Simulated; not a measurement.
# C_Zn (+1) in a 54-atom cell of ZnS (F-43m), part 2 of 2

Aim: the structure, spin and electronic states of C_Zn in ZnS (F-43m) with charge +1. The model is a cell of 54 host atoms with 1 Zn taken out and 1 C put in.

Plane-wave PAW DFT, r2SCAN; relaxation and single points of a defect supercell at fixed charge in a uniform background.

So far: The structure; Relaxation, r2SCAN.

### Step 2. Relaxation, r2SCAN (continued)

Level of this step: plane-wave PAW DFT, r2SCAN; relaxation of all atoms of a defect supercell at fixed charge in a uniform background; PAW set soft_1.

The steps of the relaxation:

```csv
step,energy less that of the first step (eV),largest force component (eV/Å)
1,0.0000,1.3387
2,-1.3171,0.8304
3,-1.8140,0.2577
4,-1.8734,0.1662
5,-1.8852,0.1331
6,-1.9040,0.2784
7,-1.9716,0.7469
8,-2.2782,0.9818
9,-2.3763,0.8517
10,-2.1538,1.9347
11,-2.4290,0.5274
12,-2.4768,0.1536
13,-2.4658,0.1058
14,-2.4845,0.0598
15,-2.4801,0.0801
16,-2.4849,0.0221
17,-2.4854,0.0082
```

Relaxation steps 10, 13, 15 were tried and not accepted.

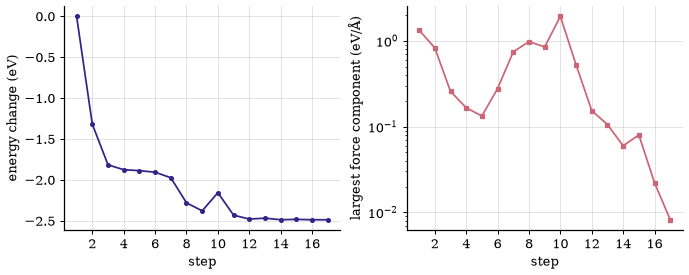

Energy and largest force along the relaxation.

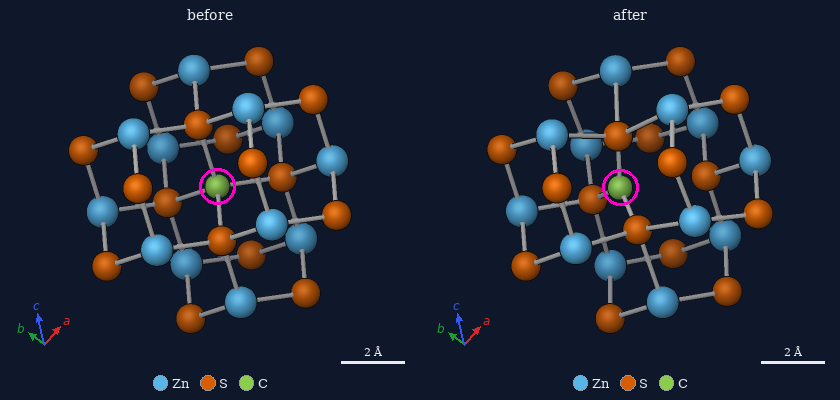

Before and after: the atoms that start within 5 Å of the centre. C47, which moves most, is ringed if it is among them.

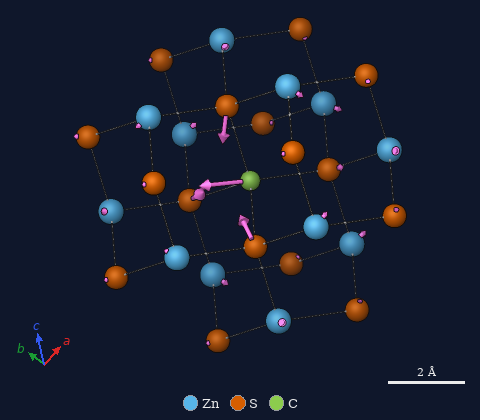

Displacements in the relaxation from the typed sites near the centre, exaggerated, the mean shift taken out; the longest in the cell stands for 0.64 Å.

The atoms that moved most (Å, from the sites as typed, ahead of the random displacement, the mean shift of all atoms taken out):

```csv
atom,dx,dy,dz,length
C47,0.393,-0.361,-0.361,0.644
S22,0.358,0.186,0.186,0.444
S28,-0.144,0.154,-0.354,0.412
S24,-0.144,-0.354,0.154,0.412
S4,-0.046,0.088,0.089,0.133
Zn11,-0.122,0.028,0.028,0.128
Zn5,-0.027,0.019,0.120,0.124
Zn9,-0.027,0.120,0.019,0.124
```

The largest force component ends at 0.0082 eV/Å, within the tolerance of 0.02 eV/Å. The energy fell by 2.49 eV, counted from the randomly displaced start.

Neighbours of C47 at the end:

```csv
atom,distance (Å)
S28,1.785
S24,1.785
S22,1.787
S40,3.084
Zn29,3.318
Zn25,3.321
Zn35,3.321
Zn43,3.814
Zn53,3.816
```

Among the atoms that came to bonding distance: S22–C47 1.79 Å (from 2.33); S24–C47 1.78 Å (from 2.33); S28–C47 1.78 Å (from 2.33).

### Step 3. Single point

Defect states can disperse in a cell of this size, so the energy is taken again at a 2×2×2 shifted mesh, on the relaxed structure. This run also reports how far each state near the gap is spread, and the spin density at the nuclei.

The sampling is now a 2×2×2 shifted mesh.

Contents of qp1_M1.point/input.yaml:

```yaml
crystal:
  checkpoint: "../qp1_M1.relax.run"
  host: checkpoint
total_charge: 1
basis:
  ecutwfc: 500
  xc_grid: 2
hamiltonian:
  xc: r2scan
  pseudopotentials: { kind: paw, paw: { folder: soft_1 } }
kpoints:
  mp_grid: { grid: [2, 2, 2], shift: [0.5, 0.5, 0.5] }
magnetization:
  spin_polarized: true
  initial_magnetization: 1
  spin_locking: { lock_magnetization: hard }
scf:
  occupations: { method: fermi_dirac, width: 0.01 }
  max_iter: 80
output:
  forces: true
  eigenvalues: true
  charged_corrections:
    epsilon: 6.09
    static_epsilon: 9.21
    defect_position: [0.666667, 0.333333, 0.666667]
  eigenstates: { localisation: true }
  populations: true
  efg: {}
checkpoint:
  read: "../qp1_M1.relax.run"
  write: "../qp1_M1.point.run"
  compress: false
  write_wavefunctions: false
  write_every: 100000
```

Run with:

```sh
$ dft run input.yaml --threads 4 --pin off --max-ram 15073MiB --backend cpu --events-out ev --progress --plain --runs-dir out
```

Numbers of over 12 decimals in the logs are rounded to 6 here.

Output:

```text
[...]
crystal.checkpoint: the structure is that of <dir>, a `relax` run, at its step 17: its result, under r2scan at a charge of 1 e; 54 atoms read, 0 with a starting moment; crystal.structure_sha256 for this input is
[...]
Crystal: 54 atoms, lattice volume = 1057.178 Å³
Basis set: ecut = 500 eV, 26813 PW (Γ), exchange–correlation on 180×180×180 points (8 copies of the dense FFT grid, shifted against one another)
Bands: 293, of which v1, the nominal top of the filled ones, is band 239 counted from 1 (238 counted from 0)
Symmetry: 1 space group operations
[...]
k-points: 4 of 8 (time reversal used)
[...]
Stability of the state it starts from, as read at its close in the collinear treatment: not read, because the mixer in use, unlike msr1, does not test its closes by its own steps (another_mixer); its run was given moments
Starting moments: Σ|m| = 1 μB on 54 of 54 sites; this step starts from the density that it was given
[...]
SCF iter  11: F=-111229.300084 eV  HF=-111229.300084 eV  |F-HF|=1.09e-8  |Δ(HF+E_count)|=   2.30e-9  Δρ=8.92e-7 (↑8.92e-7 ↓8.88e-7)  dr2=2.50e-8  dr2_τ=4.00e-10  dr2_m=7.14e-10  M=1.000 μB ∫|m|=1.233 μB  ethr=1.88e-11  ⟨swp⟩=4.2  Hψ=6491  notcnv=0
SCF 1 converged in 11 iterations: F = -111229.300084 eV  dr2 = 2.50e-8
[...]
this state was not tested for a lower state beside it, because the mixer in use, unlike msr1, does not test its closes by its own steps (another_mixer; see scf.mixing.algorithm and scf.lower_state_search)
SCF converged after 11 iterations
Magnetization: 1.0000 μB (239.0000 up, 238.0000 down)
Absolute magnetization: 1.2383 μB (∫|ρ↑−ρ↓|, with the PAW one-centre terms)
[...]
Per-site moments (μB) at R_I (Å): [(-3.8043053670769646e-5, 0.959097), (0.00698674, 0.951421), (-3.282432303975324e-5, 0.956458), [... 51 left out ...]
Free energy (F): -111229.300084 eV
[...]
Internal energy: -111229.300084 eV  (E = F + TS)
E sigma→0 (E₀):  -111229.300084 eV
Fermi energy:    6.960340 (↑ 7.038599, ↓ 6.568417) eV
[...]
--- Forces (eV/Å), atoms counted from 1 ---
  atom   1  Zn     0.02360549     0.01951079     0.02028560
  atom   2  S     -0.01080192    -0.02569190    -0.04125416
  [... 19 atoms left out ...]
  atom  22  S     -0.09496697    -0.12455273    -0.12240608
  [... 1 atom left out ...]
  atom  24  S      0.04394840     0.14681120    -0.02331438
  [... 3 atoms left out ...]
  atom  28  S      0.04442379    -0.02125073     0.15006690
  [... 8 atoms left out ...]
  atom  37  Zn     0.03467896     0.00012032     0.03784678
  [... 2 atoms left out ...]
  atom  40  S      0.04691289    -0.04962735    -0.04954380
  atom  41  Zn     0.02783617     0.01450550     0.03301339
  [... 1 atom left out ...]
  atom  43  Zn     0.01493883     0.00960960     0.02305782
  [... 3 atoms left out ...]
  atom  47  C     -0.09945674     0.00280654     0.00089280
  [... 3 atoms left out ...]
  atom  51  Zn     0.03488839     0.03848476    -0.00066678
  [... 1 atom left out ...]
  atom  53  Zn     0.01321919     0.02303277     0.00893947
  [... 1 atom left out ...]
  max |Σ_I F_I| component: 2.05e-3 eV/Å
--- PAW observables at the nuclei: V_zz in 10²¹ V/m², potentials from the cell's mean, atoms counted from 1 ---
  [... 42 lines on atoms farther from the defect left out ...]
  atom  22  S  V_zz =   +19.130623   η = 0.2411   by run symmetry: allowed
            electrostatic potential = -1631.387010 V   contact ρ = 19867.747990 e/Å³   contact ρ_s (e/Å³): all electrons +0.035653, valence +0.048926
  [... 2 lines on atoms farther from the defect left out ...]
  atom  24  S  V_zz =   +18.826641   η = 0.2232   by run symmetry: allowed
[...]
atom  28  S  V_zz =   +18.831176   η = 0.2237   by run symmetry: allowed
[...]
atom  37  Zn V_zz =    +6.912682   η = 0.6160   by run symmetry: allowed
[...]
atom  40  S  V_zz =    -6.527304   η = 0.0304   by run symmetry: allowed
[...]
atom  41  Zn V_zz =    +6.927723   η = 0.5587   by run symmetry: allowed
[...]
atom  43  Zn V_zz =    +5.609892   η = 0.7648   by run symmetry: allowed
[...]
atom  47  C  V_zz =    -3.700724   η = 0.0075   by run symmetry: allowed
[...]
atom  51  Zn V_zz =    +6.899586   η = 0.6174   by run symmetry: allowed
[...]
atom  53  Zn V_zz =    +5.657806   η = 0.7546   by run symmetry: allowed
[...]
--- Charged-cell corrections in eV (Makov–Payne, q = +1.000 e, ε = 6.090 of the electrons, 9.210 with the ions) ---
[...]
E_corr1          = +0.335193  (monopole, q²α_M/2εL)
  F Makov-Payne    = n/a  (the rows are of the electrons' constant alone; dft place-levels tells what screens the charge)
[...]
--- Band table (eV; the first three rows and the last of 8) ---
[...]
[... further k-points left out ...]
--- Löwdin populations: 54 sites ---
  site symbol       q [e]    m [muB]
     0     Zn     10.6702    -0.0000
     1      S      7.1185     0.0089
  [... 19 atoms left out ...]
    21      S      6.3875     0.0244
  [... 1 atom left out ...]
    23      S      6.3847     0.0219
  [... 3 atoms left out ...]
    27      S      6.3846     0.0219
  [... 8 atoms left out ...]
    36     Zn     10.6900     0.0026
  [... 2 atoms left out ...]
    39      S      7.1108     0.0375
    40     Zn     10.6904     0.0023
  [... 1 atom left out ...]
    42     Zn     10.6897     0.0030
  [... 3 atoms left out ...]
    46      C      4.3478     0.7128
  [... 3 atoms left out ...]
    50     Zn     10.6900     0.0026
  [... 1 atom left out ...]
    52     Zn     10.6898     0.0030
  [... 1 atom left out ...]
  spilling = 0.010501 (of n_electrons = 477.000000)
```

Run time: 5.7 min. Hardware: 4 threads of Arm Neoverse V2, shared host; peak memory 8 GiB; 22 min of CPU time.

Under r2SCAN at a 2×2×2 shifted mesh the largest force component on this structure is 0.15 eV/Å, so it isn't at rest in these settings.

States next to the filling edge at the first k-point, on the run's own zero (eigenstates.tsv). The participation number counts the atoms that a state is spread over, of 54; bands count from 0.

```csv
spin,band,energy (eV),occupation,participation,largest share on,share
down,232,4.846,1.00,32.3,S14,0.07
down,233,4.951,1.00,31.2,S40,0.09
down,234,5.012,1.00,30.6,S40,0.09
down,235,5.154,1.00,17.6,S40,0.19
down,236,5.399,1.00,34.0,S40,0.06
down,237,5.454,1.00,8.8,S40,0.31
down,238,7.705,0.00,5.6,C47,0.39
down,239,8.085,0.00,18.8,C47,0.12
down,240,8.765,0.00,28.5,Zn37,0.08
down,241,8.923,0.00,31.4,S22,0.10
down,242,9.116,0.00,16.9,Zn53,0.11
up,233,4.939,1.00,31.7,S40,0.08
up,234,5.007,1.00,30.8,S40,0.09
up,235,5.126,1.00,18.6,S40,0.18
up,236,5.394,1.00,8.0,S40,0.33
up,237,5.395,1.00,34.2,S40,0.05
up,238,6.219,1.00,7.2,C47,0.32
up,239,7.840,0.00,16.0,S24,0.11
up,240,8.736,0.00,28.5,Zn37,0.07
up,241,8.842,0.00,33.0,S22,0.09
up,242,9.080,0.00,16.8,Zn53,0.11
up,243,9.427,0.00,37.4,Zn43,0.04
```

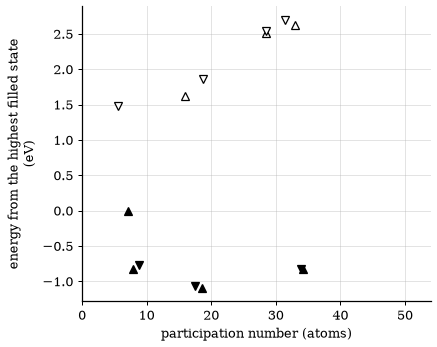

States next to the filling edge at the first k-point: energy against spread. Filled marks are occupied, open marks empty; triangles up and down are the spins.

Under r2SCAN at the first k-point of a 2×2×2 shifted mesh, the highest filled state is spin up, spread over 7 of 54 atoms, and the lowest empty one, 1.49 eV above it, is spin down, spread over 6 of 54 atoms.

Löwdin populations of the atoms near the centre, and their excess over far atoms of the same element, which can also hold differences between inequivalent host sites (the log counts sites from 0):

```csv
atom,distance from the centre (Å),electrons,excess
C47,0.65,4.348,-
S22,1.92,6.388,-0.734
S28,1.97,6.385,-0.737
S24,1.97,6.385,-0.737
S40,2.43,7.111,-0.011
Zn43,3.77,10.690,0.019
Zn53,3.77,10.690,0.019
Zn51,3.81,10.690,0.019
```

The largest moments in the atoms' spheres: C47 0.41, S40 0.02, Zn35 0.01, Zn25 0.01, Zn29 0.01, S22 0.01 μB.

Contact couplings A = (2/3) μ0 ge μB gN μN ρs / (2S h), for each element's most abundant magnetic isotope:

```csv
atom,isotope,distance from the centre (Å),contact spin density (e/Å³),A (MHz)
C47,13C,0.65,1.13,189.1
Zn29,67Zn,3.82,0.715,29.7
Zn35,67Zn,3.85,0.704,29.2
Zn25,67Zn,3.85,0.702,29.2
S40,33S,2.43,0.363,18.5
Zn43,67Zn,3.77,0.146,6.1
Zn53,67Zn,3.77,0.145,6.0
S2,33S,5.78,0.0994,5.1
S16,33S,5.78,0.0993,5.1
S4,33S,5.77,0.0969,4.9
```

From the caveats of place-levels on the r2SCAN run of this state at a 2×2×2 shifted mesh, each cut to its opening words:

- charge +1 (1 μB): its alignment with the host at atomic sites is doubtful: the mean over the far sites moves by -0.0750 eV from their farther parts to their nearer, more than [...]
- charge +1 (1 μB): the far atoms show a dipole or second moment of the defect's charge, for which the correction takes or leaves out 0.072 eV: further moments aren't read, and [...]
- charge +1 (1 μB): its sublattices stand up to 0.0156 Å off the host's, which by the two runs' forces adds about +0.01 eV to its energy against the host's, and moves the band [...]
- charge +1 (1 μB): flagged: stability check not made

### Step 4. Results

```json
{
  "charge": "+1",
  "total moment": "1.00 μB, locked in the input",
  "energy gained in the first finished relaxation of this state as set up": "2.49 eV, from the randomly displaced start",
  "largest displacement from the ideal sites": "0.64 Å",
  "neighbours of C47": "S 1.78, S 1.78, S 1.79, S 3.08, Zn 3.32, Zn 3.32, Zn 3.32 Å",
  "correction by place-levels, image charge and alignment (r2SCAN)": "0.06 eV",
  "move of C47 off its site": "0.64 Å",
  "highest filled state at the first k-point": "spin up, spread over 7 of 54 atoms",
  "lowest empty state at the first k-point": "1.49 eV above it, spin down, spread over 6 of 54 atoms"
}
```

**Reading.** At charge +1 the cell relaxes by 2.49 eV from its start (a figure that depends in part on that start) in its first finished relaxation; after the last one (r2SCAN) atoms stand up to 0.64 Å from the ideal sites; at the first k-point the highest filled state is spread over 7 of 54 atoms and the lowest empty one lies 1.49 eV above it. place-levels (r2SCAN) holds charge +1 at 1 μB, and puts (+2/+1) at 0.35 eV and (+1/0) at 1.73 eV (no change of the lowest state) above the valence top, with a gap of 2.70 eV. The energy fell by 2.485 eV from the randomly displaced start; against the sites as typed, C47 ends farthest off, by 0.64 Å, once the mean shift is taken out. C47 ends 0.65 Å from where it was put, so the defect's name tells the start alone. Against a neutral run at the same places, place-levels reads the difference in charge as narrow (0.98 Å where it is widest against the cell, wide from 1.62 Å); the carrier so read can be that of either run. What this leaves open: r2SCAN makes the gap too small and tends to spread out bound carriers; force components of up to 0.15 eV/Å remain in a run at the final settings.

[Logs are printed without paths, hosts, clocks, repeated set-up lines and the standing remarks that a program may print on its own settings, such as how far it seeks lower states.]

[Hosts, paths, dates, database ids (printed as entryN), source tags and the programs' standing remarks are cut or masked in the printed files.]

[A defect's name tells the site on which it was built; relaxed atoms can leave that site.]

[For some hosts the program warned that the k-mesh of the response run may be too coarse for force constants and the static dielectric constant; such warnings are not shown here.]
